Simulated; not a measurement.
## SnO2 (P4_2/mnm): V_O-V_Sn, q = −1

Aim: the structure, spin and electronic states of V_O-V_Sn in SnO2 (P4_2/mnm) with charge −1. The model is a cell of 72 host atoms with 1 O and 1 Sn taken out.

Calculated with an electronic-structure code; plane-wave PAW DFT, r2SCAN; relaxation and single points of a defect supercell at fixed charge in a uniform background.

## Step 1: Starting point

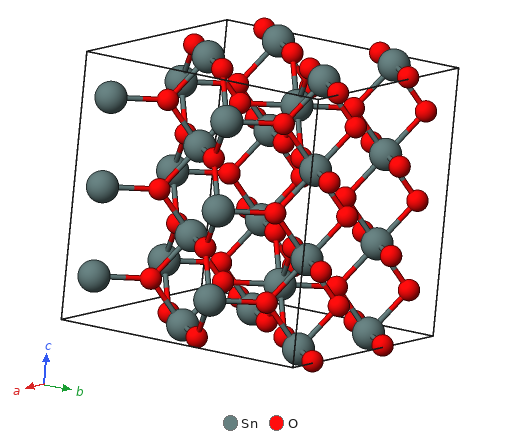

Start, viewed from a free direction; tin teal, oxygen red. Some periodic images of atoms are drawn too.

The cell holds 70 atoms: 23 Sn and 47 O. Cell: a = 9.516 Å, b = 9.516 Å, c = 9.602 Å, α = 90.0°, β = 90.0°, γ = 90.0°. It derives from SnO2 (space group P4_2/mnm). Nearest the centre at fractional (0.326, 0.674, 0.500): O28 at 2.31 Å, O27 at 2.31 Å, O34 at 2.31 Å, O33 at 2.31 Å, Sn60 at 2.83 Å, Sn66 at 2.83 Å, O26 at 3.09 Å, O22 at 3.36 Å. The cell carries charge −1.

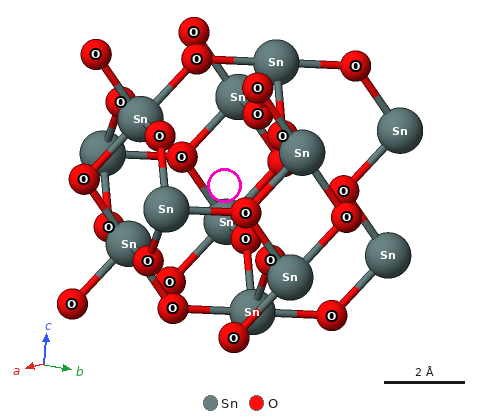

The atoms within 5 Å of the centre. A ring marks the centre wherever it is empty.

As a file:

```xyz
70
Lattice="9.5155 0.0000 0.0000 0.0000 9.5155 0.0000 0.0000 0.0000 9.6020" Properties=species:S:1:pos:R:3 pbc="T T T"
Sn    2.3789    2.3789    1.6003
Sn    0.0000    0.0000    0.0000
O     0.9233    3.8345    1.6003
O     3.8345    0.9233    1.6003
O     1.4556    1.4556    0.0000
O     3.3022    3.3022    0.0000
Sn    2.3789    2.3789    4.8010
Sn    0.0000    0.0000    3.2007
O     0.9233    3.8345    4.8010
O     3.8345    0.9233    4.8010
O     1.4556    1.4556    3.2007
O     3.3022    3.3022    3.2007
Sn    2.3789    2.3789    8.0017
Sn    0.0000    0.0000    6.4014
O     0.9233    3.8345    8.0017
O     3.8345    0.9233    8.0017
O     1.4556    1.4556    6.4014
O     3.3022    3.3022    6.4014
Sn    2.3789    7.1366    1.6003
Sn    0.0000    4.7578    0.0000
O     0.9233    8.5922    1.6003
O     3.8345    5.6810    1.6003
O     1.4556    6.2134    0.0000
O     3.3022    8.0599    0.0000
Sn    0.0000    4.7578    3.2007
O     0.9233    8.5922    4.8010
O     1.4556    6.2134    3.2007
O     3.3022    8.0599    3.2007
Sn    2.3789    7.1366    8.0017
Sn    0.0000    4.7578    6.4014
O     0.9233    8.5922    8.0017
O     3.8345    5.6810    8.0017
O     1.4556    6.2134    6.4014
O     3.3022    8.0599    6.4014
Sn    7.1366    2.3789    1.6003
Sn    4.7578    0.0000    0.0000
O     5.6810    3.8345    1.6003
O     8.5922    0.9233    1.6003
O     6.2134    1.4556    0.0000
O     8.0599    3.3022    0.0000
Sn    7.1366    2.3789    4.8010
Sn    4.7578    0.0000    3.2007
O     5.6810    3.8345    4.8010
O     8.5922    0.9233    4.8010
O     6.2134    1.4556    3.2007
O     8.0599    3.3022    3.2007
Sn    7.1366    2.3789    8.0017
Sn    4.7578    0.0000    6.4014
O     5.6810    3.8345    8.0017
O     8.5922    0.9233    8.0017
O     6.2134    1.4556    6.4014
O     8.0599    3.3022    6.4014
Sn    7.1366    7.1366    1.6003
Sn    4.7578    4.7578    0.0000
O     5.6810    8.5922    1.6003
O     8.5922    5.6810    1.6003
O     6.2134    6.2134    0.0000
O     8.0599    8.0599    0.0000
Sn    7.1366    7.1366    4.8010
Sn    4.7578    4.7578    3.2007
O     5.6810    8.5922    4.8010
O     8.5922    5.6810    4.8010
O     6.2134    6.2134    3.2007
O     8.0599    8.0599    3.2007
Sn    7.1366    7.1366    8.0017
Sn    4.7578    4.7578    6.4014
O     5.6810    8.5922    8.0017
O     8.5922    5.6810    8.0017
O     6.2134    6.2134    6.4014
O     8.0599    8.0599    6.4014
```

Screening for the image-charge correction: ε∞ = (4.60, 4.60, 4.91), ε0 = (13.48, 13.48, 10.42), from a response run on this crystal (DFPT, PBEsol) at that run's own cell.

The cell's shortest repeat is 9.5 Å.

The total moment is held at 1 μB.

## Step 2: Relaxing the atoms, r2SCAN

Each atom starts 0.05 Å or so off its site in a random direction: a symmetric start keeps its symmetry, and would miss off-centre moves and Jahn–Teller distortions. Forces are taken at one point at (¼, ¼, ¼). The cell holds 1 electron more than the neutral one, with a uniform background that keeps it neutral on the whole. The electron count is odd, so at least one spin is unpaired; this run locks the moment at 1 μB.

File qm1_M1.relax/input.yaml:

```yaml
crystal:
  lattice:
    - [4.75775154, 0.0, 0.0]
    - [0.0, 4.75775154, 0.0]
    - [0.0, 0.0, 3.20068146]
  atoms:
    - { symbol: Sn, position: [0.5, 0.5, 0.5] }
    - { symbol: Sn, position: [0.0, 0.0, 0.0] }
    - { symbol: O, position: [0.19405723, 0.80594277, 0.5] }
    - { symbol: O, position: [0.80594277, 0.19405723, 0.5] }
    - { symbol: O, position: [0.30594277, 0.30594277, 0.0] }
    - { symbol: O, position: [0.69405723, 0.69405723, 0.0] }
  supercell: [2, 2, 3]
  defects: [{ vacancy: 27 }, { vacancy: 24 }]
total_charge: -1
basis:
  ecutwfc: 500
  xc_grid: 2
hamiltonian:
  xc: r2scan
  pseudopotentials: { kind: paw, paw: { folder: soft_1 } }
kpoints:
  mp_grid: { grid: [1, 1, 1], shift: [0.25, 0.25, 0.25] }
magnetization:
  spin_polarized: true
  initial_magnetization: 1
  spin_locking: { lock_magnetization: hard }
scf:
  occupations: { method: fixed }
  max_iter: 100
output:
  forces: true
  charged_corrections:
    epsilon: [4.6, 4.6, 4.91]
    static_epsilon: [13.48, 13.48, 10.42]
    defect_position: [0.326486, 0.673514, 0.5]
relax:
  f_tol: 0.02
  max_steps: 80
  random_displacement: { amplitude: 0.05, seed: 4222 }
checkpoint:
  write: "../qm1_M1.relax.run"
  compress: false
  write_wavefunctions: true
  write_every: 100000
```

Launch:

```sh
$ dft run input.yaml --threads 4 --pin off --max-ram 15073MiB --backend cpu --events-out ev --progress --plain --runs-dir out
```

Numbers of over 12 decimals in the logs are rounded to 6 here.

What it wrote:

```text
[... repeated set-up lines and file paths are left out, and long positions are rounded to six places ...]
Warning: This run holds its total moment fixed (magnetization.spin_locking.lock_magnetization: hard) and mixes its density by anderson or broyden (scf.mixing.algorithm, typed or taken by auto). [...]
Engine: dft, aarch64-unknown-linux-gnu
Pseudopotentials: kind: paw
Pseudopotential: Sn, paw, valence charge 14, recommended cutoff 500 eV (meta_gga), soft_1/Sn.paw
Pseudopotential: O, paw, valence charge 6, recommended cutoff 500 eV (meta_gga), soft_1/O.paw
Functional definition: r2SCAN
  parameter k0 = 0.174
  parameter k1 = 0.065
  parameter a1 = 4.9479
  exchange = r2scan_x(k0 = k0, k1 = k1, a1 = a1)
  correlation = r2scan_c
Crystal: 70 atoms, lattice volume = 869.415 Å³
Basis set: ecut = 500 eV, 22119 PW (Γ), exchange–correlation on 144×144×144 points (8 copies of the dense FFT grid, shifted against one another)
Bands: 373, of which v1, the nominal top of the filled ones, is band 303 counted from 1 (302 counted from 0)
Symmetry: 1 space group operations
k-points: 1
Non-local potential: Sn, projectors of the file, l = 0: 2, l = 1: 2, l = 2: 2, l = 3: 1
Non-local potential: O, projectors of the file, l = 0: 2, l = 1: 2, l = 2: 1
PAW form: soft (Blöchl's): semilocal exchange-correlation on the pseudo side does not see the compensation charge
PAW frozen core: Sn, regenerated for the run's functional (the file was generated under x = pbe(κ = 0.804, μ = 0.219515), c = pbe(β = 0.066725))
PAW frozen core: O, regenerated for the run's functional (the file was generated under x = pbe(κ = 0.804, μ = 0.219515), c = pbe(β = 0.066725))
PAW one-centre angular grid: Sn, 590 points (default); XC on 160 Gauss nodes
PAW one-centre angular grid: O, 302 points (default); XC on 160 Gauss nodes
Initial density: superposition of atomic densities (chi_scale 0.1, normalization cell, long waves kept (reshape's long-wave potential 0.31 eV rms))
Starting moments: Σ|m| = 1 μB on 70 of 70 sites
Initial wavefunctions: pseudopotential atomic-orbital guess
Functional: x = r2scan, c = r2scan; τ floored in thin density (d = 2e-4 eV/Å³)
SCF iter   1: F=—  HF=-165602.936914 eV  |F-HF|=—  |Δ(HF+E_count)|=         —  Δρ=4.06e-2 (↑3.95e-2 ↓4.06e-2)  dr2=4.51e1  dr2_τ=1.46e0  dr2_m=2.99e-1  M=1.000 μB ∫|m|=1.085 μB  β_m=1.20  ethr=3.10e-3  ⟨swp⟩=4.0  Hψ=2388  notcnv=0  defer=136
preconditioner: auto → Resta (q_TF=auto, 2.568 Å⁻¹)  ε∞=3.2  [insulator: Δε(μ)=0.156 eV  Ē_g=20.769 eV  n_scr=250 (ndim 8)  ℏωp=31.0 eV  f_vac=0.012  ε∞_Penn≈3.2]
spin=Collinear: Resta preconditioning applied to the charge; magnetization (m = ρ↑ − ρ↓) channel mixes plain (no charge-response kernel on spin).
SCF iter   2: F=—  HF=-165599.991842 eV  |F-HF|=—  |Δ(HF+E_count)|=    2.95e0  Δρ=2.60e-2 (↑2.60e-2 ↓2.59e-2)  dr2=1.70e1  dr2_τ=1.28e-1  dr2_m=1.90e-2  M=1.000 μB ∫|m|=1.181 μB  β_m=1.20  ethr=3.10e-3  ⟨swp⟩=2.5  Hψ=1146  notcnv=0  defer=136  κ⁻¹=1.0e0(r=1)
SCF iter   3: F=—  HF=-165600.588153 eV  |F-HF|=—  |Δ(HF+E_count)|=   5.96e-1  Δρ=1.95e-2 (↑1.36e-2 ↓1.95e-2)  dr2=5.99e0  dr2_τ=8.88e-2  dr2_m=3.77e-1  M=1.000 μB ∫|m|=1.336 μB  β_m=1.20  ethr=2.81e-3  ⟨swp⟩=2.5  Hψ=1066  notcnv=0  defer=136  κ⁻¹=1.9e-1(r=2)
SCF iter   4: F=—  HF=-165600.673662 eV  |F-HF|=—  |Δ(HF+E_count)|=   8.55e-2  Δρ=1.36e-2 (↑1.07e-2 ↓1.36e-2)  dr2=2.52e0  dr2_τ=6.14e-2  dr2_m=2.15e-1  M=1.000 μB ∫|m|=1.319 μB  β_m=1.20  ethr=9.89e-4  ⟨swp⟩=2.0  Hψ=1002  notcnv=0  defer=137  κ⁻¹=8.7e-2(r=3)
SCF iter   5: F=—  HF=-165601.021885 eV  |F-HF|=—  |Δ(HF+E_count)|=   3.48e-1  Δρ=1.10e-2 (↑5.40e-3 ↓1.10e-2)  dr2=1.66e0  dr2_τ=3.32e-2  dr2_m=1.82e-1  M=1.000 μB ∫|m|=1.428 μB  β_m=1.20  ethr=4.17e-4  ⟨swp⟩=2.0  Hψ=862  notcnv=0  defer=137  κ⁻¹=2.6e-2(r=4)
SCF iter   6: F=—  HF=-165601.020449 eV  |F-HF|=—  |Δ(HF+E_count)|=   1.44e-3  Δρ=5.79e-3 (↑3.50e-3 ↓5.79e-3)  dr2=4.86e-1  dr2_τ=9.55e-3  dr2_m=4.25e-2  M=1.000 μB ∫|m|=1.398 μB  β_m=1.20  ethr=2.75e-4  ⟨swp⟩=2.0  Hψ=776  notcnv=0  defer=137  κ⁻¹=1.0e-2(r=5)
SCF iter   7: F=—  HF=-165601.055658 eV  |F-HF|=—  |Δ(HF+E_count)|=   3.52e-2  Δρ=5.63e-3 (↑1.65e-3 ↓5.63e-3)  dr2=4.12e-1  dr2_τ=7.93e-3  dr2_m=5.96e-2  M=1.000 μB ∫|m|=1.417 μB  β_m=1.20  ethr=8.03e-5  ⟨swp⟩=2.0  Hψ=909  notcnv=0  defer=137  κ⁻¹=3.0e-3(r=6)
SCF iter   8: F=—  HF=-165601.065022 eV  |F-HF|=—  |Δ(HF+E_count)|=   9.36e-3  Δρ=3.53e-3 (↑9.60e-4 ↓3.53e-3)  dr2=1.57e-1  dr2_τ=3.06e-3  dr2_m=2.51e-2  M=1.000 μB ∫|m|=1.419 μB  β_m=1.20  ethr=6.81e-5  ⟨swp⟩=2.0  Hψ=965  notcnv=0  defer=137  κ⁻¹=2.3e-3(r=7)
SCF iter   9: F=—  HF=-165601.068904 eV  |F-HF|=—  |Δ(HF+E_count)|=   3.88e-3  Δρ=9.90e-4 (↑7.29e-4 ↓9.90e-4)  dr2=1.52e-2  dr2_τ=2.75e-4  dr2_m=6.43e-4  M=1.000 μB ∫|m|=1.415 μB  β_m=1.20  ethr=2.59e-5  ⟨swp⟩=2.0  Hψ=776  notcnv=0  defer=137  κ⁻¹=1.8e-4(r=8)
SCF iter  10: F=—  HF=-165601.074248 eV  |F-HF|=—  |Δ(HF+E_count)|=   5.34e-3  Δρ=1.06e-3 (↑4.57e-4 ↓1.06e-3)  dr2=1.39e-2  dr2_τ=2.85e-4  dr2_m=1.85e-3  M=1.000 μB ∫|m|=1.408 μB  β_m=1.20  ethr=2.52e-6  ⟨swp⟩=2.5  Hψ=928  notcnv=0  defer=137  κ⁻¹=7.9e-5(r=8)
SCF iter  11: F=—  HF=-165601.075810 eV  |F-HF|=—  |Δ(HF+E_count)|=   1.56e-3  Δρ=1.31e-3 (↑2.93e-4 ↓1.31e-3)  dr2=2.24e-2  dr2_τ=3.78e-4  dr2_m=3.25e-3  M=1.000 μB ∫|m|=1.407 μB  β_m=1.20  ethr=2.30e-6  ⟨swp⟩=2.0  Hψ=927  notcnv=0  defer=137  κ⁻¹=9.8e-5(r=8)
SCF iter  12: F=—  HF=-165601.076321 eV  |F-HF|=—  |Δ(HF+E_count)|=   5.11e-4  Δρ=4.00e-4 (↑1.71e-4 ↓4.00e-4)  dr2=1.84e-3  dr2_τ=3.50e-5  dr2_m=2.70e-4  M=1.000 μB ∫|m|=1.409 μB  β_m=1.20  ethr=2.30e-6  ⟨swp⟩=2.0  Hψ=776  notcnv=0  defer=136  κ⁻¹=9.6e-5(r=8)
SCF iter  13: F=—  HF=-165601.077519 eV  |F-HF|=—  |Δ(HF+E_count)|=   1.20e-3  Δρ=1.90e-4 (↑1.06e-4 ↓1.90e-4)  dr2=4.81e-4  dr2_τ=7.43e-6  dr2_m=4.38e-5  M=1.000 μB ∫|m|=1.410 μB  β_m=1.20  ethr=3.04e-7  ⟨swp⟩=2.0  Hψ=917  notcnv=0  defer=131  κ⁻¹=5.4e-5(r=8)
SCF iter  14: F=—  HF=-165601.077589 eV  |F-HF|=—  |Δ(HF+E_count)|=   7.01e-5  Δρ=1.08e-4 (↑6.98e-5 ↓1.08e-4)  dr2=1.64e-4  dr2_τ=2.13e-6  dr2_m=1.25e-5  M=1.000 μB ∫|m|=1.409 μB  β_m=1.20  ethr=7.95e-8  ⟨swp⟩=2.0  Hψ=921  notcnv=0  defer=131  κ⁻¹=2.9e-5(r=8)
SCF iter  15: F=—  HF=-165601.077642 eV  |F-HF|=—  |Δ(HF+E_count)|=   5.26e-5  Δρ=9.96e-5 (↑2.96e-5 ↓9.96e-5)  dr2=1.22e-4  dr2_τ=2.14e-6  dr2_m=1.75e-5  M=1.000 μB ∫|m|=1.409 μB  β_m=1.20  ethr=2.71e-8  ⟨swp⟩=2.0  Hψ=1200  notcnv=0  defer=133  κ⁻¹=5.9e-5(r=8)
[...]
relax step   7: F+E_penalty+E_count = -165604.25879763 eV  Δ(F+E_penalty+E_count) = -9.082e-4 eV  max|allowed force component| = 1.911e-2 eV/Å  Δτ_max = 0.0060 Å  (12 SCF iters, dr2 threshold 3.32e-6 eV, accepted)
iter 1 solved again at ethr=2.29e-11 eV; its pass at ethr=3.10e-3 eV (dr2=1.39e-7 eV) is discarded
SCF iter   1: F=—  HF=-165604.258798 eV  |F-HF|=—  |Δ(HF+E_count)|=         —  Δρ=2.91e-6 (↑1.57e-6 ↓2.91e-6)  dr2=1.37e-7  dr2_τ=2.14e-9  dr2_m=1.41e-8  M=1.000 μB ∫|m|=1.186 μB  β_m=1.20  ethr=2.29e-11  ⟨swp⟩=1.0  Hψ=1862  notcnv=0  defer=132
SCF iter   2: F=—  HF=-165604.258798 eV  |F-HF|=—  |Δ(HF+E_count)|=   1.75e-8  Δρ=4.40e-6 (↑1.28e-6 ↓4.40e-6)  dr2=1.92e-7  dr2_τ=5.63e-9  dr2_m=4.70e-8  M=1.000 μB ∫|m|=1.186 μB  β_m=1.20  ethr=2.26e-11  ⟨swp⟩=2.0  Hψ=923  notcnv=0  defer=132  κ⁻¹=1.0e0(r=1)
SCF iter   3: F=—  HF=-165604.258798 eV  |F-HF|=—  |Δ(HF+E_count)|=   1.18e-8  Δρ=2.77e-6 (↑9.26e-7 ↓2.77e-6)  dr2=1.09e-7  dr2_τ=1.71e-9  dr2_m=1.35e-8  M=1.000 μB ∫|m|=1.186 μB  β_m=1.20  ethr=2.26e-11  ⟨swp⟩=2.0  Hψ=920  notcnv=0  defer=132  κ⁻¹=9.6e-3(r=2)
SCF iter   4: F=—  HF=-165604.258798 eV  |F-HF|=—  |Δ(HF+E_count)|=   1.26e-8  Δρ=5.42e-6 (↑7.50e-7 ↓5.42e-6)  dr2=4.03e-7  dr2_τ=6.12e-9  dr2_m=5.77e-8  M=1.000 μB ∫|m|=1.186 μB  β_m=1.20  ethr=1.65e-11  ⟨swp⟩=3.0  Hψ=1521  notcnv=0  κ⁻¹=3.8e-3(r=3)
SCF iter   5: F=-165604.258798 eV  HF=-165604.258798 eV  |F-HF|=6.08e-9  |Δ(HF+E_count)|=   1.66e-9  Δρ=6.27e-7 (↑5.46e-7 ↓6.27e-7)  dr2=8.71e-9  dr2_τ=1.35e-10  dr2_m=2.62e-10  M=1.000 μB ∫|m|=1.186 μB  ethr=1.65e-11  ⟨swp⟩=1.5  Hψ=1516  notcnv=0
SCF 8 converged in 5 iterations: F = -165604.258798 eV  dr2 = 8.71e-9
relax step   8: F+E_penalty+E_count = -165604.25879771 eV  Δ(F+E_penalty+E_count) = -8.300e-8 eV  max|allowed force component| = 1.903e-2 eV/Å  Δτ_max = 0.0000 Å  (5 SCF iters, accepted)
NSCF: frozen V_eff on 1 k-points
the band table was solved once a step of the walk had ended and its energy, with any forces and stress, was formed, with the checks that follow a solve (3265 applications of the Hamiltonian). They found nothing against the state; [...]
iter 1 solved again at ethr=1.44e-12 eV; its pass at ethr=3.10e-3 eV (dr2=8.73e-9 eV) is discarded
SCF iter   1: F=—  HF=-165604.258798 eV  |F-HF|=—  |Δ(HF+E_count)|=         —  Δρ=6.27e-7 (↑5.45e-7 ↓6.27e-7)  dr2=8.67e-9  dr2_τ=1.35e-10  dr2_m=2.65e-10  M=1.000 μB ∫|m|=1.186 μB  β_m=1.20  ethr=1.44e-12  ⟨swp⟩=2.0  Hψ=2636  notcnv=0
SCF iter   2: F=—  HF=-165604.258798 eV  |F-HF|=—  |Δ(HF+E_count)|=   3.64e-9  Δρ=8.45e-7 (↑4.22e-7 ↓8.45e-7)  dr2=1.01e-8  dr2_τ=1.93e-10  dr2_m=1.23e-9  M=1.000 μB ∫|m|=1.186 μB  β_m=1.20  ethr=1.43e-12  ⟨swp⟩=2.0  Hψ=1313  notcnv=0  κ⁻¹=1.0e0(r=1)
SCF iter   3: F=-165604.258798 eV  HF=-165604.258798 eV  |F-HF|=2.01e-9  |Δ(HF+E_count)|=  9.60e-10  Δρ=5.15e-7 (↑3.78e-7 ↓5.15e-7)  dr2=5.50e-9  dr2_τ=6.75e-11  dr2_m=1.92e-10  M=1.000 μB ∫|m|=1.186 μB  ethr=1.43e-12  ⟨swp⟩=2.0  Hψ=1357  notcnv=0
SCF 9 converged in 3 iterations: F = -165604.258798 eV  dr2 = 5.50e-9
NSCF: frozen V_eff on 1 k-points
the band table was solved once a step of the walk had ended and its energy, with any forces and stress, was formed, with the checks that follow a solve (2404 applications of the Hamiltonian). They found nothing against the state; [...]
SCF converged after 3 iterations
Stability not checked: this state was not tested for a lower state beside it, because the mixer in use, unlike msr1, does not test its closes by its own steps (another_mixer; see scf.mixing.algorithm and scf.lower_state_search)
Magnetization: 1.0000 μB (303.0000 up, 302.0000 down)
Absolute magnetization: 1.1891 μB (∫|ρ↑−ρ↓|, with the PAW one-centre terms)
Spin contamination: 0.0057 ħ² per cell (⟨S²⟩ above its minimum at these occupations)
Per-site moments (μB) at R_I (Å): [(-5.787650821924462e-5, 0.841780), (-0.000168195, 0.844218), (0.011934, 0.841780), [... 67 left out ...]
Free energy (F): -165604.258798 eV
Harris-Foulkes:  -165604.258798 eV  (|F-HF|=2.01e-9)
Internal energy: -165604.258798 eV  (E = F + TS)
E sigma→0 (E₀):  -165604.258798 eV
Fermi energy:    8.828415 (↑ 8.371326, ↓ 8.828415) eV
--- Per-component energies (eV) ---
  E_band       = -2188.177626
  E_kinetic    = 11919.204179
  E_local      = -39908.144139  (includes V_loc(G=0)·N_el)
  E_nonlocal   = 5781.900442
  E_hartree    = 18143.826643
  E_xc         = -5974.640482
  E_vxc        = -6734.448521  (∫ρ·V_xc dr)
  E_paw        = -108954.093423  (= ΣΔE_a)
  E_vpaw       = -9958.442816  (= ΣTr[D̂ρ^β])
  E_aug_tail   = 0.014724  (compensation charges beyond the density's cutoff)
  E_vtau       = 424.084378  (kinetic-family band-sum trace: ∫τ·v_τ [+ j·A + Jᵃ·Aᵃ] dr)
  E_ewald      = -46627.737897
  E_core_change = 15.411155  (= ΣΔE_core)
  E_smearing   = -0.000000  (= −TS)
  E_closure    = -0.000000  (closes the sum)
  E_deformation_potential = -17.036087  (in the stress; not in F)
  Σ components = -165604.258798   (vs F -165604.258798, Δ=0.00e0)
--- Forces (eV/Å), atoms counted from 1 ---
  atom   1  Sn     0.00250783     0.00051507    -0.00351672
  atom   2  Sn    -0.00137048     0.00320239    -0.00260008
  [... 19 atoms left out ...]
  atom  22  O     -0.00023181     0.00059798     0.00351196
  [... 3 atoms left out ...]
  atom  26  O      0.01690512    -0.01644815    -0.00471841
  atom  27  O     -0.00675076    -0.00404546     0.00085053
  atom  28  O      0.00188496     0.00350380     0.00015559
  atom  29  Sn     0.00154575    -0.00480892    -0.01633259
  [... 2 atoms left out ...]
  atom  32  O      0.00165647    -0.00306169    -0.00202679
  atom  33  O     -0.00832073    -0.00104263     0.00441907
  atom  34  O      0.00538764     0.01296061     0.00339731
  [... 25 atoms left out ...]
  atom  60  Sn     0.00187822    -0.00250325    -0.00460353
  [... 5 atoms left out ...]
  atom  66  Sn    -0.00258457     0.00010025     0.00344440
  [... 4 atoms left out ...]
  max |Σ_I F_I| component: 3.63e-3 eV/Å
--- Charged-cell corrections in eV (Makov–Payne, q = -1.000 e, ε = [13.480, 13.480, 10.420]) ---
  F (periodic)     = -165604.258798  (uncorrected; the corrections below are reported, never added to it)
  E_corr1          = +0.171879  (monopole, q²α_M/2ε̄L, of the cell on which ε is isotropic)
  F Makov-Payne    = -165604.086918  (F + E_corr1; no measured alignment; for a localised charge, not one spread in a band: unchecked)
  no potential alignment in this run, which stands beside a crystal: run the host's input off dft write-host-input, and read the two finished runs by dft place-levels (neither reads a slab, a wire or a sheet, whose cell leaves a vacuum)
--- Band table (eV) ---
  k-point 0 ↑: bands = ["-13.8722", "-13.7075", "-13.6597", "-13.5189", [... 365 left out ...] "20.1827", "20.2425", "20.2586", "20.3711"]
  k-point 0 ↓: bands = ["-13.8719", "-13.7075", "-13.6598", "-13.5187", [... 365 left out ...] "20.1943", "20.2517", "20.2635", "20.3816"]
--- Relaxed structure (8 steps of the walk, 8 accepted, 0 SCFs on fresh bases) ---
  F+E_penalty+E_count = -165604.25879771 eV   max|allowed force component| = 1.903e-2 eV/Å
  atoms:
    - { symbol: Sn, position: [0.248066, 0.252184, 0.165937] }
    - { symbol: Sn, position: [0.002255, -0.001203, 1.9028996564599717e-5] }
    [... 19 atoms left out ...]
    - { symbol: O, position: [0.406958, 0.594262, 0.165751] }
    [... 3 atoms left out ...]
    - { symbol: O, position: [0.096797, 0.904181, 0.500299] }
    - { symbol: O, position: [0.156931, 0.640595, 0.322584] }
    - { symbol: O, position: [0.360617, 0.844340, 0.322290] }
    - { symbol: Sn, position: [0.250785, 0.750661, 0.827499] }
    [... 2 atoms left out ...]
    - { symbol: O, position: [0.406695, 0.594188, 0.834231] }
    - { symbol: O, position: [0.157449, 0.640054, 0.678057] }
    - { symbol: O, position: [0.360763, 0.843396, 0.677732] }
    [... 25 atoms left out ...]
    - { symbol: Sn, position: [0.508353, 0.492653, 0.319629] }
    [... 5 atoms left out ...]
    - { symbol: Sn, position: [0.508348, 0.492768, 0.680255] }
    [... 4 atoms left out ...]
```

Run time: 9.9 min. Hardware: 4 threads of Arm Neoverse V2, shared host; peak memory 4.7 GiB; 39 min of CPU time.

(Continued in part 2 of 2.)

[Logs are printed without paths, hosts, clocks, repeated set-up lines and the standing remarks that a program may print on its own settings, such as how far it seeks lower states.]

[Hosts, paths, dates, database ids (printed as entryN), source tags and the programs' standing remarks are cut or masked in the printed files.]

[A defect's name tells the site on which it was built; relaxed atoms can leave that site.]

[For some hosts the program warned that the k-mesh of the response run may be too coarse for force constants and the static dielectric constant; such warnings are not shown here.]
